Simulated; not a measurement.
# Na_i in Na₂WO₄: formation energy and charge states

A Na interstitial, placed in a void with 8 neighbours (Na_i) in Na₂WO₄ (Fd3̄m), in a supercell of 56 atoms. The energies are PBEsol results of an electronic-structure code. Formation energies are given with chemical potentials of the pure elements. For Na this is the Na-rich limit, where the defect costs the least; other conditions shift all charge states alike. Each straight piece belongs to one charge state, whose charge is the slope; dots mark the transition levels.

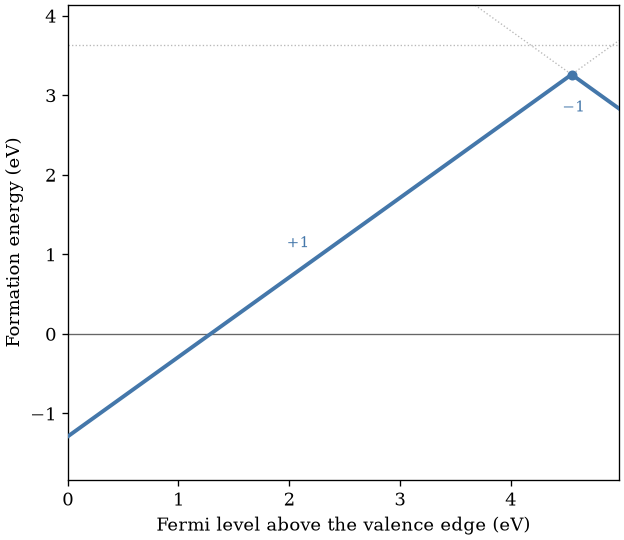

From the valence edge to the conduction edge the lowest charge state goes +1 → −1. The transition level is ε(+1/−1) = 4.55 eV above the valence edge. 0 is never the lowest state: the defect goes from +1 straight to −1, which is called negative-U behaviour. The formation energy is negative below about 1.3 eV; the crystal would take up the defect until the Fermi level leaves that range.

Charge states from +1 to −1 were run. Only this site was run; in some charge states another one may be lower. The corrections for finite cell size reach 0.49 eV. The gap of 4.98 eV is that of PBEsol, which is as a rule too small; with a hybrid functional levels can move by an eV or more too.

Values given without a source come from calculations.

Measured cost of this study's runs, whether or not they are used above, all on 4 threads of Arm Neoverse V1, shared host:

| run | level | formula | atoms | charge | k-mesh | cutoff | runs | wall time |
| --- | --- | --- | --- | --- | --- | --- | --- | --- |
| relaxation of atoms | PBEsol | Na17W8O32 | 57 | -1 | 1×1×1 | 420 eV | 1 | 8.3 min |
| relaxation of atoms | PBEsol, spin-polarised | Na17W8O32 | 57 | 0 | 1×1×1 | 420 eV | 1 | 5.7 min |
| relaxation of atoms | PBEsol | Na17W8O32 | 57 | +1 | 1×1×1 | 420 eV | 1 | 1.8 min |
| relaxation of atoms | PBEsol, spin-polarised | Na17W8O32 | 57 | -1 | 1×1×1 | 420 eV | 1 | 9.4 min |
| relaxation of atoms | PBEsol | Na2WO4 | 56 | 0 | 1×1×1 | 420 eV | 1 | 13 s |
| SCF and bands | PBEsol | Na2WO4 | 14 | 0 | 5×5×5 | 420 eV | 2 | 6.2 to 6.4 s each |
| SCF, from a saved state | PBEsol | Na17W8O32 | 57 | -1 | 2×2×2 | 420 eV | 1 | 69 s |
| SCF, from a saved state | PBEsol, spin-polarised | Na17W8O32 | 57 | 0 | 2×2×2 | 420 eV | 3 | 3.1 to 3.8 min each |
| SCF and fields at the nuclei, from a saved state | PBEsol, spin-polarised | Na17W8O32 | 57 | 0 | 2×2×2 | 420 eV | 1 | 2.8 min |
| SCF, from a saved state | PBEsol | Na17W8O32 | 57 | +1 | 2×2×2 | 420 eV | 1 | 59 s |
| SCF and fields at the nuclei, from a saved state | PBEsol, spin-polarised | Na17W8O32 | 57 | -1 | 2×2×2 | 420 eV | 1 | 3.2 min |
| SCF | PBEsol | Na2WO4 | 56 | 0 | 2×2×2 | 420 eV | 1 | 10 s |
| place-levels (post-processing) | PBEsol | Na17W8O32 | 57 | 0 | – | – | 1 | 0.54 s |

Each time is that of one step. Some steps read the files of earlier runs, which need not all be listed here.
